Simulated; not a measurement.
# The substitutional impurity Rb_Al in Al2O3 (R-3c) at charge 0

One charge state (0) of a substitutional impurity in Al2O3 (R-3c), run in a cell of 80 host atoms with 1 Al taken out and 1 Rb put in.

Method: plane-wave PAW DFT, PBEsol; relaxation and single points of a defect supercell.

**1. The structure**

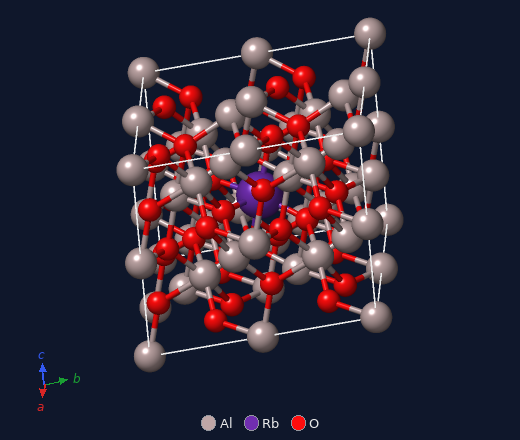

The cell as given, slightly off an axis (aluminium light grey, rubidium purple, oxygen red). Bonds to atoms that aren't drawn are left out. Some periodic images of atoms are drawn too.

The cell holds 80 atoms: 31 Al, 1 Rb and 48 O. Its edges and angles: a = 10.278 Å, b = 10.278 Å, c = 10.278 Å, α = 55.3°, β = 55.3°, γ = 55.3°. It derives from Al2O3 (space group R-3c). Nearest the centre at fractional (0.426, 0.426, 0.426): Rb2 at 0.00 Å, O49 at 1.86 Å, O20 at 1.86 Å, O26 at 1.86 Å, O47 at 1.97 Å, O25 at 1.97 Å, O18 at 1.97 Å, Al1 at 2.66 Å.

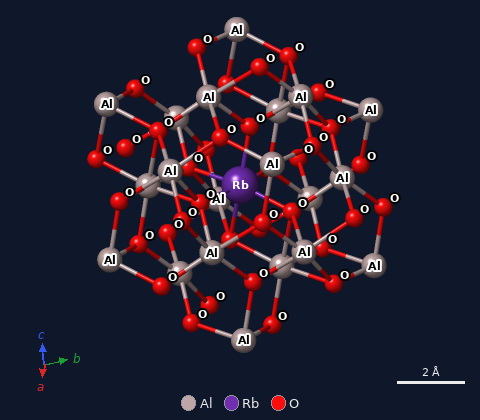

The atoms within 5 Å of the centre.

The host's dielectric constants go in as inputs: (3.29, 3.29, 3.26) for the electrons alone, (9.66, 9.66, 11.75) with the ions, from a response run on this crystal (DFPT, PBEsol) at that run's own cell.

The cell's shortest repeat is 9.5 Å.

The run is spin-polarised, with the moment locked to 2 μB.

**2. Relaxation, PBEsol**

Each atom starts 0.05 Å or so off its site in a random direction: a symmetric start keeps its symmetry, and would miss off-centre moves and Jahn–Teller distortions. Forces are taken at one point at (¼, ¼, ¼). The moment is locked at 2 μB to get this spin state; other moments, where tried, are runs of their own.

Input file q0_M2.relax/input.yaml:

```yaml
crystal:
  lattice:
    - [4.77330533, 2.75586912, 8.67524507]
    - [-4.77330533, 2.75586912, 8.67524507]
    - [0.0, -5.51173823, 8.67524507]
  atoms:
    - { symbol: Al, position: [0.3239766, 0.3239766, 0.3239766] }
    - { symbol: Rb, position: [0.4260234, 0.4260234, 0.4260234] }
    - { symbol: Al, position: [0.0739766, 0.0739766, 0.0739766] }
    - { symbol: Al, position: [0.1760234, 0.1760234, 0.1760234] }
    - { symbol: O, position: [0.22208415, 0.02791585, 0.375] }
    - { symbol: O, position: [0.47208415, 0.125, 0.27791585] }
    - { symbol: O, position: [0.02791585, 0.375, 0.22208415] }
    - { symbol: O, position: [0.375, 0.22208415, 0.02791585] }
    - { symbol: O, position: [0.125, 0.27791585, 0.47208415] }
    - { symbol: O, position: [0.27791585, 0.47208415, 0.125] }
    - { symbol: Al, position: [0.3239766, 0.3239766, 0.8239766] }
    - { symbol: Al, position: [0.4260234, 0.4260234, 0.9260234] }
    - { symbol: Al, position: [0.0739766, 0.0739766, 0.5739766] }
    - { symbol: Al, position: [0.1760234, 0.1760234, 0.6760234] }
    - { symbol: O, position: [0.22208415, 0.02791585, 0.875] }
    - { symbol: O, position: [0.47208415, 0.125, 0.77791585] }
    - { symbol: O, position: [0.02791585, 0.375, 0.72208415] }
    - { symbol: O, position: [0.375, 0.22208415, 0.52791585] }
    - { symbol: O, position: [0.125, 0.27791585, 0.97208415] }
    - { symbol: O, position: [0.27791585, 0.47208415, 0.625] }
    - { symbol: Al, position: [0.3239766, 0.8239766, 0.3239766] }
    - { symbol: Al, position: [0.4260234, 0.9260234, 0.4260234] }
    - { symbol: Al, position: [0.0739766, 0.5739766, 0.0739766] }
    - { symbol: Al, position: [0.1760234, 0.6760234, 0.1760234] }
    - { symbol: O, position: [0.22208415, 0.52791585, 0.375] }
    - { symbol: O, position: [0.47208415, 0.625, 0.27791585] }
    - { symbol: O, position: [0.02791585, 0.875, 0.22208415] }
    - { symbol: O, position: [0.375, 0.72208415, 0.02791585] }
    - { symbol: O, position: [0.125, 0.77791585, 0.47208415] }
    - { symbol: O, position: [0.27791585, 0.97208415, 0.125] }
    - { symbol: Al, position: [0.3239766, 0.8239766, 0.8239766] }
    - { symbol: Al, position: [0.4260234, 0.9260234, 0.9260234] }
    - { symbol: Al, position: [0.0739766, 0.5739766, 0.5739766] }
    - { symbol: Al, position: [0.1760234, 0.6760234, 0.6760234] }
    - { symbol: O, position: [0.22208415, 0.52791585, 0.875] }
    - { symbol: O, position: [0.47208415, 0.625, 0.77791585] }
    - { symbol: O, position: [0.02791585, 0.875, 0.72208415] }
    - { symbol: O, position: [0.375, 0.72208415, 0.52791585] }
    - { symbol: O, position: [0.125, 0.77791585, 0.97208415] }
    - { symbol: O, position: [0.27791585, 0.97208415, 0.625] }
    - { symbol: Al, position: [0.8239766, 0.3239766, 0.3239766] }
    - { symbol: Al, position: [0.9260234, 0.4260234, 0.4260234] }
    - { symbol: Al, position: [0.5739766, 0.0739766, 0.0739766] }
    - { symbol: Al, position: [0.6760234, 0.1760234, 0.1760234] }
    - { symbol: O, position: [0.72208415, 0.02791585, 0.375] }
    - { symbol: O, position: [0.97208415, 0.125, 0.27791585] }
    - { symbol: O, position: [0.52791585, 0.375, 0.22208415] }
    - { symbol: O, position: [0.875, 0.22208415, 0.02791585] }
    - { symbol: O, position: [0.625, 0.27791585, 0.47208415] }
    - { symbol: O, position: [0.77791585, 0.47208415, 0.125] }
    - { symbol: Al, position: [0.8239766, 0.3239766, 0.8239766] }
    - { symbol: Al, position: [0.9260234, 0.4260234, 0.9260234] }
    - { symbol: Al, position: [0.5739766, 0.0739766, 0.5739766] }
    - { symbol: Al, position: [0.6760234, 0.1760234, 0.6760234] }
    - { symbol: O, position: [0.72208415, 0.02791585, 0.875] }
    - { symbol: O, position: [0.97208415, 0.125, 0.77791585] }
    - { symbol: O, position: [0.52791585, 0.375, 0.72208415] }
    - { symbol: O, position: [0.875, 0.22208415, 0.52791585] }
    - { symbol: O, position: [0.625, 0.27791585, 0.97208415] }
    - { symbol: O, position: [0.77791585, 0.47208415, 0.625] }
    - { symbol: Al, position: [0.8239766, 0.8239766, 0.3239766] }
    - { symbol: Al, position: [0.9260234, 0.9260234, 0.4260234] }
    - { symbol: Al, position: [0.5739766, 0.5739766, 0.0739766] }
    - { symbol: Al, position: [0.6760234, 0.6760234, 0.1760234] }
    - { symbol: O, position: [0.72208415, 0.52791585, 0.375] }
    - { symbol: O, position: [0.97208415, 0.625, 0.27791585] }
    - { symbol: O, position: [0.52791585, 0.875, 0.22208415] }
    - { symbol: O, position: [0.875, 0.72208415, 0.02791585] }
    - { symbol: O, position: [0.625, 0.77791585, 0.47208415] }
    - { symbol: O, position: [0.77791585, 0.97208415, 0.125] }
    - { symbol: Al, position: [0.8239766, 0.8239766, 0.8239766] }
    - { symbol: Al, position: [0.9260234, 0.9260234, 0.9260234] }
    - { symbol: Al, position: [0.5739766, 0.5739766, 0.5739766] }
    - { symbol: Al, position: [0.6760234, 0.6760234, 0.6760234] }
    - { symbol: O, position: [0.72208415, 0.52791585, 0.875] }
    - { symbol: O, position: [0.97208415, 0.625, 0.77791585] }
    - { symbol: O, position: [0.52791585, 0.875, 0.72208415] }
    - { symbol: O, position: [0.875, 0.72208415, 0.52791585] }
    - { symbol: O, position: [0.625, 0.77791585, 0.97208415] }
    - { symbol: O, position: [0.77791585, 0.97208415, 0.625] }
  host:
    repeats: [2, 2, 2]
    atoms:
      - { symbol: Al, position: [0.6479532, 0.6479532, 0.6479532] }
      - { symbol: Al, position: [0.8520468, 0.8520468, 0.8520468] }
      # ... 8 more atoms of the perfect host
basis:
  ecutwfc: 420
  xc_grid: 2
hamiltonian:
  xc: pbesol
  pseudopotentials: { kind: paw, paw: { folder: soft_1 }, xc_functional: pbe }
kpoints:
  mp_grid: { grid: [1, 1, 1], shift: [0.25, 0.25, 0.25] }
magnetization:
  spin_polarized: true
  initial_magnetization: 2
  spin_locking: { lock_magnetization: hard }
scf:
  occupations: { method: fixed }
  max_iter: 60
output:
  forces: true
  charged_corrections:
    epsilon: [3.29, 3.29, 3.26]
    static_epsilon: [9.66, 9.66, 11.75]
    defect_position: [0.426023, 0.426023, 0.426023]
relax:
  f_tol: 0.02
  max_steps: 80
  random_displacement: { amplitude: 0.05, seed: 1599 }
checkpoint:
  write: "../q0_M2.relax.run"
  compress: false
  write_wavefunctions: true
  write_every: 100000
```

Command:

```sh
$ dft run input.yaml --threads 4 --pin off --max-ram 7536MiB --backend cpu --events-out ev --progress --plain --runs-dir out
```

Numbers of over 12 decimals in the logs are rounded to 6 here.

The program printed:

```text
[... repeated set-up lines and file paths are left out, and long positions are rounded to six places ...]
Engine: dft, aarch64-unknown-linux-gnu
Pseudopotentials: kind: paw
Pseudopotential: Al, paw, valence charge 3, recommended cutoff 420 eV (normal), soft_1/Al.paw
Pseudopotential: Rb, paw, valence charge 9, recommended cutoff 420 eV (normal), soft_1/Rb.paw
Pseudopotential: O, paw, valence charge 6, recommended cutoff 420 eV (normal), soft_1/O.paw
Functional definition: PBEsol
  exchange = pbesol_x
  correlation = pbesol_c
Crystal: 80 atoms, lattice volume = 684.717 Å³
Basis set: ecut = 420 eV, 13355 PW (Γ), exchange–correlation on 144×144×144 points (8 copies of the dense FFT grid, shifted against one another)
Bands: 276, of which v1, the nominal top of the filled ones, is band 195 counted from 1 (194 counted from 0)
Symmetry: 1 space group operations
k-points: 1
Non-local potential: Al, projectors of the file, l = 0: 2, l = 1: 2, l = 2: 1
Non-local potential: Rb, projectors of the file, l = 0: 3, l = 1: 2, l = 2: 2
Non-local potential: O, projectors of the file, l = 0: 2, l = 1: 2, l = 2: 1
PAW form: soft (Blöchl's): semilocal exchange-correlation on the pseudo side does not see the compensation charge
PAW frozen core: Al, regenerated for the run's functional, and the local potential with it (the file was generated under x = pbe(κ = 0.804, μ = 0.219515), c = pbe(β = 0.066725))
PAW frozen core: Rb, regenerated for the run's functional, and the local potential with it (the file was generated under x = pbe(κ = 0.804, μ = 0.219515), c = pbe(β = 0.066725))
PAW frozen core: O, regenerated for the run's functional, and the local potential with it (the file was generated under x = pbe(κ = 0.804, μ = 0.219515), c = pbe(β = 0.066725))
PAW one-centre angular grid: Al, 110 points (default); XC on 64 Gauss nodes
PAW one-centre angular grid: Rb, 110 points (default); XC on 64 Gauss nodes
PAW one-centre angular grid: O, 110 points (default); XC on 64 Gauss nodes
Initial density: superposition of atomic densities (chi_scale 0.1, normalization cell, long waves kept (reshape's long-wave potential 0.19 eV rms))
Starting moments: Σ|m| = 2 μB on 80 of 80 sites
Initial wavefunctions: pseudopotential atomic-orbital guess
Functional: x = pbesol(κ = 0.804, μ = 0.123457), c = pbesol(β = 0.046)
SCF iter   1: F=—  HF=-46528.773938 eV  |F-HF|=—  |Δ(HF+E_count)|=         —  Δρ=6.11e-2 (↑6.11e-2 ↓5.74e-2)  dr2=1.06e2  dr2_m=3.47e-1  M=2.000 μB ∫|m|=2.012 μB  β_m=0.30  ethr=3.10e-3  ⟨swp⟩=5.0  Hψ=1702  notcnv=0  defer=156
preconditioner: auto → Resta (q_TF=auto, 2.484 Å⁻¹)  ε∞=3.4  [insulator: Δε(μ)=0.050 eV  Ē_g=18.102 eV  n_scr=174 (ndim 8)  ℏωp=28.0 eV  f_vac=0.000  ε∞_Penn≈3.4]
spin=Collinear: Resta preconditioning applied to the charge; magnetization (m = ρ↑ − ρ↓) channel mixes plain (no charge-response kernel on spin).
SCF iter   2: F=—  HF=-46507.547720 eV  |F-HF|=—  |Δ(HF+E_count)|=    2.12e1  Δρ=3.09e-2 (↑3.09e-2 ↓2.97e-2)  dr2=2.68e1  dr2_m=4.47e-1  M=2.000 μB ∫|m|=2.053 μB  β_m=0.44  ethr=3.10e-3  ⟨swp⟩=3.0  Hψ=965  notcnv=0  defer=158
SCF iter   3: F=—  HF=-46500.599110 eV  |F-HF|=—  |Δ(HF+E_count)|=    6.95e0  Δρ=1.64e-2 (↑1.33e-2 ↓1.64e-2)  dr2=3.62e0  dr2_m=1.94e-1  M=2.000 μB ∫|m|=2.059 μB  β_m=0.53  ethr=3.10e-3  ⟨swp⟩=2.5  Hψ=874  notcnv=0  defer=158
SCF iter   4: F=—  HF=-46500.281946 eV  |F-HF|=—  |Δ(HF+E_count)|=   3.17e-1  Δρ=1.40e-2 (↑6.57e-3 ↓1.40e-2)  dr2=2.08e0  dr2_m=1.72e-1  M=2.000 μB ∫|m|=2.073 μB  β_m=0.49  ethr=9.29e-4  ⟨swp⟩=2.5  Hψ=868  notcnv=0  defer=158
SCF iter   5: F=—  HF=-46499.957505 eV  |F-HF|=—  |Δ(HF+E_count)|=   3.24e-1  Δρ=4.26e-3 (↑2.57e-3 ↓4.26e-3)  dr2=1.98e-1  dr2_m=1.46e-2  M=2.000 μB ∫|m|=2.084 μB  β_m=0.46  ethr=5.33e-4  ⟨swp⟩=2.5  Hψ=781  notcnv=0  defer=158
SCF iter   6: F=—  HF=-46499.952920 eV  |F-HF|=—  |Δ(HF+E_count)|=   4.58e-3  Δρ=4.59e-3 (↑1.00e-3 ↓4.59e-3)  dr2=1.53e-1  dr2_m=3.16e-2  M=2.000 μB ∫|m|=2.086 μB  β_m=0.48  ethr=5.07e-5  ⟨swp⟩=2.0  Hψ=829  notcnv=0  defer=158
SCF iter   7: F=—  HF=-46499.943881 eV  |F-HF|=—  |Δ(HF+E_count)|=   9.04e-3  Δρ=1.27e-3 (↑6.13e-4 ↓1.27e-3)  dr2=1.39e-2  dr2_m=2.21e-3  M=2.000 μB ∫|m|=2.088 μB  β_m=0.57  ethr=3.93e-5  ⟨swp⟩=2.0  Hψ=600  notcnv=0  defer=158
SCF iter   8: F=—  HF=-46499.945093 eV  |F-HF|=—  |Δ(HF+E_count)|=   1.21e-3  Δρ=8.73e-4 (↑2.23e-4 ↓8.73e-4)  dr2=5.78e-3  dr2_m=9.94e-4  M=2.000 μB ∫|m|=2.090 μB  β_m=0.56  ethr=3.57e-6  ⟨swp⟩=3.0  Hψ=796  notcnv=0  defer=158
SCF iter   9: F=—  HF=-46499.945403 eV  |F-HF|=—  |Δ(HF+E_count)|=   3.11e-4  Δρ=1.31e-4 (↑9.68e-5 ↓1.31e-4)  dr2=2.19e-4  dr2_m=2.36e-5  M=2.000 μB ∫|m|=2.090 μB  β_m=0.65  ethr=1.48e-6  ⟨swp⟩=2.0  Hψ=488  notcnv=0  defer=157
SCF iter  10: F=—  HF=-46499.945519 eV  |F-HF|=—  |Δ(HF+E_count)|=   1.15e-4  Δρ=6.75e-5 (↑3.04e-5 ↓6.75e-5)  dr2=5.22e-5  dr2_m=5.54e-6  M=2.000 μB ∫|m|=2.090 μB  β_m=0.72  ethr=5.63e-8  ⟨swp⟩=2.5  Hψ=789  notcnv=0  defer=157
SCF iter  11: F=—  HF=-46499.945528 eV  |F-HF|=—  |Δ(HF+E_count)|=   9.30e-6  Δρ=4.04e-5 (↑1.62e-5 ↓4.04e-5)  dr2=1.37e-5  dr2_m=2.18e-6  M=2.000 μB ∫|m|=2.090 μB  β_m=0.65  ethr=1.34e-8  ⟨swp⟩=2.0  Hψ=740  notcnv=0  defer=157
SCF iter  12: F=—  HF=-46499.945528 eV  |F-HF|=—  |Δ(HF+E_count)|=   3.84e-7  Δρ=3.11e-5 (↑4.19e-6 ↓3.11e-5)  dr2=6.74e-6  dr2_m=1.46e-6  M=2.000 μB ∫|m|=2.090 μB  β_m=0.76  ethr=2.56e-9  ⟨swp⟩=3.0  Hψ=1242  notcnv=0
SCF iter  13: F=-46499.945527 eV  HF=-46499.945528 eV  |F-HF|=4.96e-7  |Δ(HF+E_count)|=   7.11e-8  Δρ=7.66e-6 (↑3.64e-6 ↓7.66e-6)  dr2=6.34e-7  dr2_m=5.25e-8  M=2.000 μB ∫|m|=2.090 μB  ethr=1.73e-9  ⟨swp⟩=3.5  Hψ=1101  notcnv=0
SCF 1 converged in 13 iterations: F = -46499.945527 eV  dr2 = 6.34e-7
  greatest PAW one-centre occupation: 0.987 electrons in one spin orbital (limit 2), on the Rb atom at site 1 (counted from 0), in its partial waves of l = 0
relax step   1: F+E_penalty+E_count = -46499.94552701 eV  Δ(F+E_penalty+E_count) = +0.000e0 eV  max|allowed force component| = 1.049e1 eV/Å  Δτ_max = 0.0000 Å  (13 SCF iters, dr2 threshold 1.00e-5 eV, accepted)
[... the SCF cycles and remarks between the steps are left out from here to the last step ...]
relax step   2: F+E_penalty+E_count = -46507.09705922 eV  Δ(F+E_penalty+E_count) = -7.152e0 eV  max|allowed force component| = 4.765e0 eV/Å  Δτ_max = 0.1977 Å  (8 SCF iters, dr2 threshold 1.00e-4 eV, accepted)
relax step   3: F+E_penalty+E_count = -46510.17117002 eV  Δ(F+E_penalty+E_count) = -3.074e0 eV  max|allowed force component| = 1.495e0 eV/Å  Δτ_max = 0.1962 Å  (8 SCF iters, dr2 threshold 1.00e-4 eV, accepted)
relax step   4: F+E_penalty+E_count = -46511.02720251 eV  Δ(F+E_penalty+E_count) = -8.560e-1 eV  max|allowed force component| = 6.991e-1 eV/Å  Δτ_max = 0.1997 Å  (7 SCF iters, dr2 threshold 1.00e-4 eV, accepted)
relax step   5: F+E_penalty+E_count = -46511.14137123 eV  Δ(F+E_penalty+E_count) = -1.142e-1 eV  max|allowed force component| = 9.255e-1 eV/Å  Δτ_max = 0.2000 Å  (7 SCF iters, dr2 threshold 4.81e-5 eV, accepted)
relax step   6: F+E_penalty+E_count = -46511.22037784 eV  Δ(F+E_penalty+E_count) = -7.901e-2 eV  max|allowed force component| = 1.164e-1 eV/Å  Δτ_max = 0.0666 Å  (6 SCF iters, dr2 threshold 1.00e-4 eV, accepted)
relax step   7: F+E_penalty+E_count = -46511.22378335 eV  Δ(F+E_penalty+E_count) = -3.406e-3 eV  max|allowed force component| = 5.343e-2 eV/Å  Δτ_max = 0.0117 Å  (7 SCF iters, dr2 threshold 8.46e-7 eV, accepted)
relax step   8: F+E_penalty+E_count = -46511.22435646 eV  Δ(F+E_penalty+E_count) = -5.731e-4 eV  max|allowed force component| = 2.796e-2 eV/Å  Δτ_max = 0.0050 Å  (7 SCF iters, accepted)
SCF iter   1: F=—  HF=-46511.224138 eV  |F-HF|=—  |Δ(HF+E_count)|=         —  Δρ=7.72e-5 (↑6.39e-5 ↓7.72e-5)  dr2=1.39e-4  dr2_m=1.13e-5  M=2.000 μB ∫|m|=2.147 μB  β_m=0.30  ethr=2.76e-7  ⟨swp⟩=4.0  Hψ=1076  notcnv=0  defer=158
SCF iter   2: F=—  HF=-46511.224117 eV  |F-HF|=—  |Δ(HF+E_count)|=   2.13e-5  Δρ=5.31e-5 (↑4.62e-5 ↓5.31e-5)  dr2=6.44e-5  dr2_m=5.71e-6  M=2.000 μB ∫|m|=2.147 μB  β_m=0.60  ethr=3.55e-8  ⟨swp⟩=1.0  Hψ=568  notcnv=0  defer=152
SCF iter   3: F=—  HF=-46511.224562 eV  |F-HF|=—  |Δ(HF+E_count)|=   4.46e-4  Δρ=2.39e-5 (↑1.55e-5 ↓2.39e-5)  dr2=9.76e-6  dr2_m=3.64e-7  M=2.000 μB ∫|m|=2.147 μB  β_m=0.54  ethr=1.65e-8  ⟨swp⟩=2.0  Hψ=698  notcnv=0  defer=152
SCF iter   4: F=—  HF=-46511.224561 eV  |F-HF|=—  |Δ(HF+E_count)|=   1.73e-6  Δρ=7.17e-6 (↑4.76e-6 ↓7.17e-6)  dr2=8.55e-7  dr2_m=4.97e-8  M=2.000 μB ∫|m|=2.147 μB  β_m=0.67  ethr=2.50e-9  ⟨swp⟩=2.0  Hψ=713  notcnv=0  defer=152
SCF iter   5: F=—  HF=-46511.224560 eV  |F-HF|=—  |Δ(HF+E_count)|=   6.14e-8  Δρ=8.25e-6 (↑3.04e-6 ↓8.25e-6)  dr2=8.53e-7  dr2_m=5.95e-8  M=2.000 μB ∫|m|=2.147 μB  β_m=0.67  ethr=2.19e-10  ⟨swp⟩=2.0  Hψ=784  notcnv=0  defer=152
SCF iter   6: F=-46511.224560 eV  HF=-46511.224560 eV  |F-HF|=1.35e-8  |Δ(HF+E_count)|=   1.11e-7  Δρ=1.26e-6 (↑9.46e-7 ↓1.26e-6)  dr2=2.35e-8  dr2_m=8.37e-10  M=2.000 μB ∫|m|=2.147 μB  ethr=2.56e-11  ⟨swp⟩=2.0  Hψ=1630  notcnv=0
SCF 9 converged in 6 iterations: F = -46511.224560 eV  dr2 = 2.35e-8
relax step   9: F+E_penalty+E_count = -46511.22456035 eV  Δ(F+E_penalty+E_count) = -2.039e-4 eV  max|allowed force component| = 3.295e-3 eV/Å  Δτ_max = 0.0019 Å  (6 SCF iters, accepted)
NSCF: frozen V_eff on 1 k-points
the band table was solved once a step of the walk had ended and its energy, with any forces and stress, was formed, with the checks that follow a solve (2864 applications of the Hamiltonian). They found nothing against the state; [...]
SCF converged after 6 iterations
Stability checked in part: among states of this total moment the steps that led to this state did not find it unstable. No probe was made; neither looks for a lower state of another moment (fixed_total_moment; see scf.lower_state_search)
Magnetization: 2.0000 μB (196.0000 up, 194.0000 down)
Absolute magnetization: 2.1481 μB (∫|ρ↑−ρ↓|, with the PAW one-centre terms)
Spin contamination: 0.0037 ħ² per cell (⟨S²⟩ above its minimum at these occupations)
Per-site moments (μB) at R_I (Å): [(-0.000429414, 0.784293), (0.165099, 0.901269), (-6.891903891338882e-5, 0.766472), [... 77 left out ...]
Free energy (F): -46511.224560 eV
Harris-Foulkes:  -46511.224560 eV  (|F-HF|=1.35e-8)
Internal energy: -46511.224560 eV  (E = F + TS)
E sigma→0 (E₀):  -46511.224560 eV
Fermi energy:    8.184654 (↑ 8.184654, ↓ 8.044630) eV
--- Per-component energies (eV) ---
  E_band       = 491.371502
  E_kinetic    = 9271.240560
  E_local      = -15906.213538  (includes V_loc(G=0)·N_el)
  E_nonlocal   = 3016.808873
  E_hartree    = 5948.711868
  E_xc         = -4771.200410
  E_vxc        = -5521.136735  (∫ρ·V_xc dr)
  E_paw        = -24298.742601  (= ΣΔE_a)
  E_vpaw       = -2266.789880  (= ΣTr[D̂ρ^β])
  E_aug_tail   = 0.037937  (compensation charges beyond the density's cutoff)
  E_ewald      = -19774.278051
  E_core_change = 2.410802  (= ΣΔE_core)
  E_smearing   = -0.000000  (= −TS)
  E_closure    = -0.000000  (closes the sum)
  Σ components = -46511.224560   (vs F -46511.224560, Δ=0.00e0)
--- Forces (eV/Å), atoms counted from 1 ---
  atom   1  Al     0.00012994     0.00082490     0.00238287
  atom   2  Rb     0.00246126    -0.00137796    -0.00019547
  [... 15 atoms left out ...]
  atom  18  O      0.00016499    -0.00057234    -0.00181575
  [... 1 atom left out ...]
  atom  20  O      0.00129486     0.00093744     0.00222270
  [... 4 atoms left out ...]
  atom  25  O     -0.00073179    -0.00099571    -0.00073036
  atom  26  O      0.00016770    -0.00066727     0.00270267
  [... 20 atoms left out ...]
  atom  47  O      0.00215622     0.00055248    -0.00112362
  [... 1 atom left out ...]
  atom  49  O     -0.00077552    -0.00031009     0.00215002
  [... 3 atoms left out ...]
  atom  53  Al    -0.00017166     0.00092254    -0.00126953
  [... 9 atoms left out ...]
  atom  63  Al    -0.00224113    -0.00014699    -0.00005168
  [... 17 atoms left out ...]
  max |Σ_I F_I| component: 2.23e-5 eV/Å
--- Band table (eV) ---
  k-point 0 ↑: bands = ["-15.8273", "-11.4429", "-10.9317", "-10.8716", [... 268 left out ...] "20.7016", "20.7737", "20.8213", "20.8774"]
  k-point 0 ↓: bands = ["-15.6153", "-11.3929", "-10.8847", "-10.6132", [... 268 left out ...] "20.7144", "20.8069", "20.8377", "20.8848"]
--- Relaxed structure (9 steps of the walk, 9 accepted, 0 SCFs on fresh bases) ---
  F+E_penalty+E_count = -46511.22456035 eV   max|allowed force component| = 3.295e-3 eV/Å
  atoms:
    - { symbol: Al, position: [0.329174, 0.330078, 0.328818] }
    - { symbol: Rb, position: [0.448360, 0.449299, 0.447997] }
    [... 15 atoms left out ...]
    - { symbol: O, position: [0.376848, 0.205791, 0.530939] }
    [... 1 atom left out ...]
    - { symbol: O, position: [0.224140, 0.475880, 0.677090] }
    [... 4 atoms left out ...]
    - { symbol: O, position: [0.204885, 0.532199, 0.376475] }
    - { symbol: O, position: [0.474996, 0.678353, 0.223766] }
    [... 20 atoms left out ...]
    - { symbol: O, position: [0.531286, 0.377758, 0.204516] }
    [... 1 atom left out ...]
    - { symbol: O, position: [0.677439, 0.225053, 0.474624] }
    [... 3 atoms left out ...]
    - { symbol: Al, position: [0.572571, 0.069258, 0.572294] }
    [... 9 atoms left out ...]
    - { symbol: Al, position: [0.572663, 0.573460, 0.067991] }
    [... 17 atoms left out ...]
```

Elapsed: 2.2 min, on 4 threads of Arm Neoverse V2, shared host; peak memory 2.3 GiB.

(Part 1 of 2 ends here.)

[Logs are printed without paths, hosts, clocks, repeated set-up lines and the standing remarks that a program may print on its own settings, such as how far it seeks lower states.]

[Hosts, paths, dates, database ids (printed as entryN), source tags and the programs' standing remarks are cut or masked in the printed files.]

[A defect's name tells the site on which it was built; relaxed atoms can leave that site.]

[For some hosts the program warned that the k-mesh of the response run may be too coarse for force constants and the static dielectric constant; such warnings are not shown here.]
